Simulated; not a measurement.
WS2: single-point calculation (part 1 of 2)

WS2 (slab, 15 atoms in the cell), computed with DFT PBEsol, scalar-relativistic, plane waves, PAW, no spin polarisation.

The structure derives from an entry of the Crystallography Open Database. It belongs to a series of runs on one base structure; here: (0 1 2) slab cut from the bulk. Figures and captions count atoms from 1; the log counts them from 0 in places.

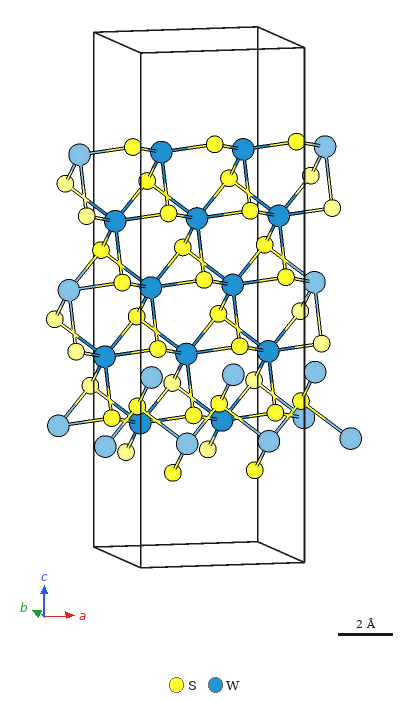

**Figure 1.** The structure as given in the input (ball-and-stick view of the 2 × 1 repeat of the cell, with the vacuum cut short, seen slightly off an axis; neighbours outside the cell are drawn fainter). An atom can appear more than once, as a periodic image.

The input:
```yaml
crystal:
  lattice:
    - [3.1476068056, 0.0, 0.0]
    - [0.0, 6.6245978954, 0.0]
    - [0.0, 0.0, 27.247120353]
  atoms:
    - { symbol: S, position: [0.5, 0.1879096161, 0.2752584458] }
    - { symbol: W, position: [0.5, 0.885258381, 0.3236241683] }
    - { symbol: S, position: [0.0, 0.6201812372, 0.3399176132] }
    - { symbol: S, position: [0.0, 0.0750309389, 0.371464431] }
    - { symbol: W, position: [0.0, 0.7723797039, 0.4198301535] }
    - { symbol: S, position: [0.5, 0.5073025601, 0.4361235984] }
    - { symbol: S, position: [0.5, 0.9621522618, 0.4676704163] }
    - { symbol: W, position: [0.5, 0.6595010268, 0.5160361388] }
    - { symbol: S, position: [0.0, 0.394423883, 0.5323295837] }
    - { symbol: S, position: [0.0, 0.8492735847, 0.5638764016] }
    - { symbol: W, position: [0.0, 0.5466223497, 0.6122421241] }
    - { symbol: S, position: [0.5, 0.2815452059, 0.628535569] }
    - { symbol: S, position: [0.5, 0.7363949076, 0.6600823868] }
    - { symbol: W, position: [0.5, 0.4337436726, 0.7084481093] }
    - { symbol: S, position: [0.0, 0.1686665288, 0.7247415542] }
basis:
  ecutwfc: 420
kpoints:
  mp_grid: { grid: [8, 4, 1] }
hamiltonian:
  xc: pbesol
scf:
  occupations: { method: gaussian, width: 0.05 }
output:
  forces: true
  stress: true
  eigenvalues: true
  write_density: true
  write_potential: true
  elf: true
  volumetric_format: npy
efield:
  axis: 3
  dipole_correction: true
  ramp_width: 0.04
```

Run on 2 threads of Arm Neoverse V2, 24 GiB of memory available, shared host.

Launched with:
```bash
dft run input.yaml --threads 2 --pin off --max-ram 5120MiB --backend cpu --events-out ev --progress --plain --runs-dir out
```

The program's output:
```
Engine: dft, aarch64-unknown-linux-gnu
Pseudopotentials: kind: paw
Pseudopotential: S, paw, valence charge 6, recommended cutoff 420 eV (normal), S.paw
Pseudopotential: W, paw, valence charge 14, recommended cutoff 420 eV (normal), W.paw
Functional definition: PBEsol
  exchange = pbesol_x
  correlation = pbesol_c
Crystal: 15 atoms, lattice volume = 568.147 Å³
Basis set: ecut = 420 eV, 11151 PW (Γ), exchange–correlation on 48×90×384 points (8 copies of the dense FFT grid, shifted against one another)
Bands: 80, of which v1, the nominal top of the filled ones, is band 65 counted from 1 (64 counted from 0)
Symmetry: 2 space group operations
Space group: Pm (ITA 6), of the structure as read, at distance tolerance 8.3e-5 Å
k-points: 15 of 32 (time reversal used)
Non-local potential: S, projectors of the file, l = 0: 2, l = 1: 2, l = 2: 2
Non-local potential: W, projectors of the file, l = 0: 3, l = 1: 2, l = 2: 2, l = 3: 1
PAW form: soft (Blöchl's): semilocal exchange-correlation on the pseudo side does not see the compensation charge
PAW frozen core: S, regenerated for the run's functional, and the local potential with it (the file was generated under x = pbe(κ = 0.804, μ = 0.2195149727645171), c = pbe(β = 0.06672455060314922))
PAW frozen core: W, regenerated for the run's functional, and the local potential with it (the file was generated under x = pbe(κ = 0.804, μ = 0.2195149727645171), c = pbe(β = 0.06672455060314922))
PAW one-centre angular grid: S, 110 points (default); XC on 64 Gauss nodes
PAW one-centre angular grid: W, 590 points (default); XC on 64 Gauss nodes
Initial density: superposition of atomic densities (neutral atoms: chi_scale 0, normalization atom), corrected by the library's trained network
Initial wavefunctions: pseudopotential atomic-orbital guess
Functional: x = pbesol(κ = 0.804, μ = 0.12345679012345678), c = pbesol(β = 0.046)
SCF iter   1: F=—  HF=-60138.943874 eV  |F-HF|=—  |Δ(HF+E_count)|=         —  Δρ=7.85e-3  dr2=1.43e0  ethr=1.77e-3  p=0.106 e·Å  D=3.37e-2 V/Å  ΔV_dip=-0.92 eV  dr2_dipole=5.90e-1  V_vac-E_F(+/−)=4.78/5.70 eV  ⟨swp⟩=7.8  Hψ=5481  notcnv=0  defer=13
efield: sawtooth ramp at fractional position 0.9800 (placed from the atoms, in the widest stretch of the axis that holds none; the zero of the levels goes with the place), width 0.0400; the density the first Hamiltonian is built on has a dipole p = 0.106 e·Å; the dipole correction subtracts the counter field D = 3.37e-2 V/Å, which shifts the + side's vacuum level by -0.92 eV against the − side's; the planar-averaged density in the ramp window peaks in size at 6.7e-5 e/Å³
preconditioner: auto → LDOS  [metal: Δε(μ)=0.041 eV  Ē_g=7.739 eV  σ=0.050 eV  W_gap=0.39  n_scr=84 (ndim 8)  ℏωp=14.8 eV  f_vac=0.465  D(μ)=4.75/eV (n_scr^D=24)  β→1.0]
SCF iter   2: F=—  HF=-60139.446177 eV  |F-HF|=—  |Δ(HF+E_count)|=   5.02e-1  Δρ=1.40e-2  dr2=6.35e0  ethr=1.10e-3  p=0.089 e·Å  D=2.84e-2 V/Å  ΔV_dip=-0.77 eV  dr2_dipole=1.65e0  V_vac-E_F(+/−)=4.88/5.65 eV  ⟨swp⟩=3.0  Hψ=2171  notcnv=0  defer=144  recentre
SCF iter   3: F=—  HF=-60138.886263 eV  |F-HF|=—  |Δ(HF+E_count)|=   5.60e-1  Δρ=4.01e-3  dr2=5.37e-1  ethr=1.10e-3  p=0.103 e·Å  D=3.27e-2 V/Å  ΔV_dip=-0.89 eV  dr2_dipole=2.77e-1  V_vac-E_F(+/−)=4.81/5.70 eV  ⟨swp⟩=2.9  Hψ=2496  notcnv=0  defer=114
SCF iter   4: F=—  HF=-60138.870957 eV  |F-HF|=—  |Δ(HF+E_count)|=   1.53e-2  Δρ=1.48e-3  dr2=3.98e-2  ethr=4.13e-4  p=0.098 e·Å  D=3.12e-2 V/Å  ΔV_dip=-0.85 eV  dr2_dipole=1.29e-4  V_vac-E_F(+/−)=4.84/5.69 eV  ⟨swp⟩=1.5  Hψ=1224  notcnv=0  defer=147
SCF iter   5: F=—  HF=-60138.865829 eV  |F-HF|=—  |Δ(HF+E_count)|=   5.13e-3  Δρ=6.85e-4  dr2=7.42e-3  ethr=3.06e-5  p=0.099 e·Å  D=3.14e-2 V/Å  ΔV_dip=-0.86 eV  dr2_dipole=3.69e-4  V_vac-E_F(+/−)=4.84/5.69 eV  ⟨swp⟩=2.5  Hψ=1762  notcnv=0  defer=147
SCF iter   6: F=—  HF=-60138.865654 eV  |F-HF|=—  |Δ(HF+E_count)|=   1.75e-4  Δρ=5.20e-4  dr2=4.49e-3  ethr=5.71e-6  p=0.100 e·Å  D=3.17e-2 V/Å  ΔV_dip=-0.86 eV  dr2_dipole=2.18e-5  V_vac-E_F(+/−)=4.83/5.70 eV  ⟨swp⟩=2.0  Hψ=1611  notcnv=0  defer=147
SCF iter   7: F=—  HF=-60138.865485 eV  |F-HF|=—  |Δ(HF+E_count)|=   1.70e-4  Δρ=3.24e-4  dr2=7.68e-4  ethr=3.45e-6  p=0.101 e·Å  D=3.22e-2 V/Å  ΔV_dip=-0.88 eV  dr2_dipole=2.11e-5  V_vac-E_F(+/−)=4.83/5.71 eV  ⟨swp⟩=2.0  Hψ=1514  notcnv=0  defer=147
SCF iter   8: F=—  HF=-60138.865845 eV  |F-HF|=—  |Δ(HF+E_count)|=   3.61e-4  Δρ=2.00e-4  dr2=9.76e-4  ethr=5.91e-7  p=0.102 e·Å  D=3.25e-2 V/Å  ΔV_dip=-0.89 eV  dr2_dipole=5.71e-4  V_vac-E_F(+/−)=4.82/5.71 eV  ⟨swp⟩=2.0  Hψ=1593  notcnv=0  defer=147
SCF iter   9: F=—  HF=-60138.865959 eV  |F-HF|=—  |Δ(HF+E_count)|=   1.14e-4  Δρ=1.21e-4  dr2=9.49e-5  ethr=5.91e-7  p=0.102 e·Å  D=3.25e-2 V/Å  ΔV_dip=-0.89 eV  dr2_dipole=2.06e-5  V_vac-E_F(+/−)=4.82/5.71 eV  ⟨swp⟩=2.1  Hψ=1292  notcnv=0  defer=147
SCF iter  10: F=—  HF=-60138.866339 eV  |F-HF|=—  |Δ(HF+E_count)|=   3.80e-4  Δρ=7.83e-5  dr2=3.17e-5  ethr=7.30e-8  p=0.102 e·Å  D=3.25e-2 V/Å  ΔV_dip=-0.89 eV  dr2_dipole=5.30e-6  V_vac-E_F(+/−)=4.82/5.71 eV  ⟨swp⟩=2.0  Hψ=1609  notcnv=0  defer=147
SCF iter  11: F=—  HF=-60138.866374 eV  |F-HF|=—  |Δ(HF+E_count)|=   3.50e-5  Δρ=4.84e-5  dr2=1.76e-5  ethr=2.44e-8  p=0.102 e·Å  D=3.25e-2 V/Å  ΔV_dip=-0.89 eV  dr2_dipole=1.72e-6  V_vac-E_F(+/−)=4.82/5.71 eV  ⟨swp⟩=2.0  Hψ=1601  notcnv=0  defer=147
SCF iter  12: F=—  HF=-60138.866387 eV  |F-HF|=—  |Δ(HF+E_count)|=   1.33e-5  Δρ=2.72e-5  dr2=4.40e-6  ethr=1.35e-8  p=0.102 e·Å  D=3.25e-2 V/Å  ΔV_dip=-0.89 eV  dr2_dipole=3.97e-10  V_vac-E_F(+/−)=4.82/5.71 eV  ⟨swp⟩=2.0  Hψ=1662  notcnv=0  defer=147
SCF iter  13: F=—  HF=-60138.866393 eV  |F-HF|=—  |Δ(HF+E_count)|=   6.10e-6  Δρ=1.32e-5  dr2=8.16e-7  ethr=3.39e-9  p=0.102 e·Å  D=3.25e-2 V/Å  ΔV_dip=-0.89 eV  dr2_dipole=2.11e-7  V_vac-E_F(+/−)=4.82/5.71 eV  ⟨swp⟩=2.3  Hψ=1677  notcnv=0  defer=147
SCF iter  14: F=—  HF=-60138.866395 eV  |F-HF|=—  |Δ(HF+E_count)|=   2.11e-6  Δρ=7.62e-6  dr2=4.11e-7  ethr=6.28e-10  p=0.102 e·Å  D=3.25e-2 V/Å  ΔV_dip=-0.89 eV  dr2_dipole=8.13e-8  V_vac-E_F(+/−)=4.82/5.71 eV  ⟨swp⟩=2.1  Hψ=1597  notcnv=0  defer=147
SCF iter  15: F=-60138.866397 eV  HF=-60138.866396 eV  |F-HF|=4.75e-7  |Δ(HF+E_count)|=   9.18e-7  Δρ=3.70e-6  dr2=5.68e-8  ethr=7.69e-11  p=0.102 e·Å  D=3.25e-2 V/Å  ΔV_dip=-0.89 eV  dr2_dipole=2.33e-9  V_vac-E_F(+/−)=4.82/5.71 eV  ⟨swp⟩=19.9  Hψ=11662  notcnv=0
SCF 1 converged in 15 iterations: F = -60138.866397 eV  dr2 = 5.68e-8
  greatest PAW one-centre occupation: 1.000 electrons in one spin orbital (limit 2), on the W atom at site 7 (counted from 0), in its partial waves of l = 0
```

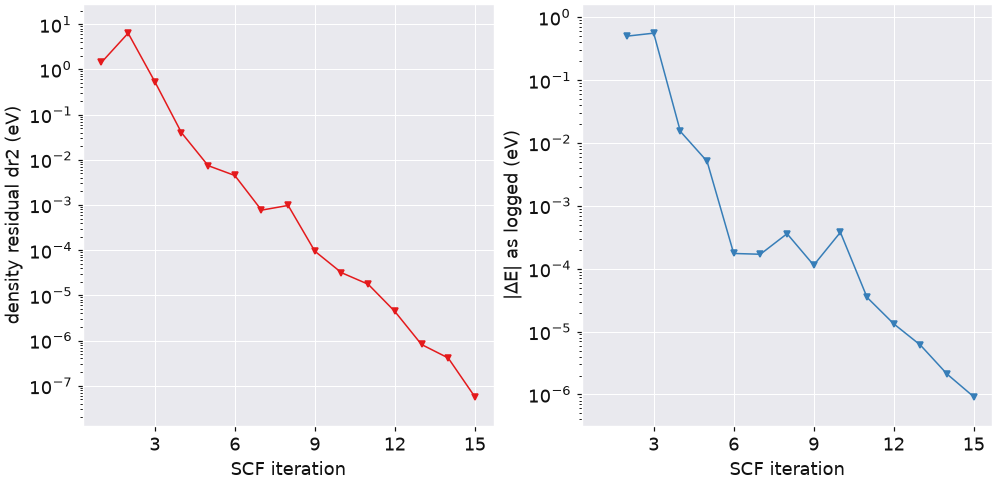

**Figure 2.** Convergence of the self-consistent field: density residual dr2 and size of the energy change against the SCF iteration. The residual comes down, with one marked jump up, by a factor of about 4, at step 2.

```
WARN: The output density's exchange-correlation potential varies sharply where the density is thin. Do not read a vacuum level from v_tot or v_xc, or from such a field of the output density. On a cell that repeats whose density bears no net charge and no dipole along the vacuum's axis use v_es (v_loc + v_h of the components); under efield.dipole_correction with no amplitude use v_es + v_field, which holds any external_charges[].barrier, or the levels of the report's work_function block, which leave it out; under a non-zero efield.amplitude the vacuum is tilted and has no level; on a cell that repeats and bears such a dipole with no correction it is tilted too, and efield.dipole_correction with no amplitude gives each side of its ramp a level where efield: is served; in a cell that repeats whose density bears a net charge (total_charge, or a fill off its count) it is curved and has none; of a slab under crystal.periodic whose density bears no net charge use v_es, which has a level on each side, short of where the two are joined; of another it falls or rises all the way out and has none; of a slab beside external_charges read slab_vacuum_level instead, which it has where they leave it neutral. The grid or the basis barely resolves most such structure, and the values can differ between equally converged runs; as a rule a tighter scf.convergence.dr2_threshold does not remove it. Where the density itself ripples (under the LDA too) a higher basis.ecutwfc lessens it. The files hold the spikes' plane waves up to the density's cutoff. Files: v_tot_of_output_density and the like, and their columns of v_z.tsv (output.write_potential); v_xc_of_output_density and the like, and their columns of v_comp_z.tsv (output.write_potential_components). Measured: with its Gaussian average of σ = 0.25 Å subtracted twice, the exchange-correlation potential is over 0.1 eV at 41 of the grid points where the equally averaged density (valence and model cores) is under 1e-3 e/Å³, and 0.125 eV at the most among them, at an averaged density of 8.6e-4 e/Å³. The input density's (outcome.potential() and, of a run that writes arrays, v_tot and v_xc) is over 0.1 eV, so measured, at 2430 points of its own thin density, 0.195 eV at the most. See output.write_potential in the manual, Limitations
SCF converged after 15 iterations
Free energy (F): -60138.866397 eV
Harris-Foulkes:  -60138.866396 eV  (|F-HF|=4.75e-7)
Internal energy: -60138.854185 eV  (E = F + TS)
E sigma→0 (E₀):  -60138.860291 eV
Entropy (-TS):   -0.012211 eV (-0.814 meV/atom)
Fermi energy:    2.609640 eV
Dipole field:    D = 0.032545 V/Å  (p = 0.102184 e·Å, saw-weighted, corrected)
Work function:   Φ+ = 4.8203 eV   Φ− = 5.7070 eV
Levels:          The Fermi level and band energies are counted from a zero that moves with the ramp; work functions are not
--- Per-component energies (eV) ---
  E_band       = -2078.322051
  E_kinetic    = 3315.529637
  E_local      = -98875.354744  (includes V_loc(G=0)·N_el)
  E_nonlocal   = 304.043033
  E_hartree    = 47962.857423
  E_xc         = -2282.422249
  E_vxc        = -2060.309192  (∫ρ·V_xc dr)
  E_paw        = -48022.428074  (= ΣΔE_a)
  E_vpaw       = -686.954105  (= ΣTr[D̂ρ^β])
  E_aug_tail   = -0.000327  (compensation charges beyond the density's cutoff)
  E_efield     = 0.001663  (sawtooth field / dipole correction)
  E_vefield    = -0.992081  (∫n·V_field dr)
  E_ewald      = 37457.190998
  E_core_change = 1.728454  (= ΣΔE_core)
  E_smearing   = -0.012211  (= −TS)
  E_closure    = 0.000000  (closes the sum)
  Σ components = -60138.866397   (vs F -60138.866397, Δ=0.00e0)
```

Time and hardware: the PBEsol single point behind this (15 atoms in its input) needed 65 s (wall time) on 2 threads of Arm Neoverse V2. The machine was shared, and the program was a development build.
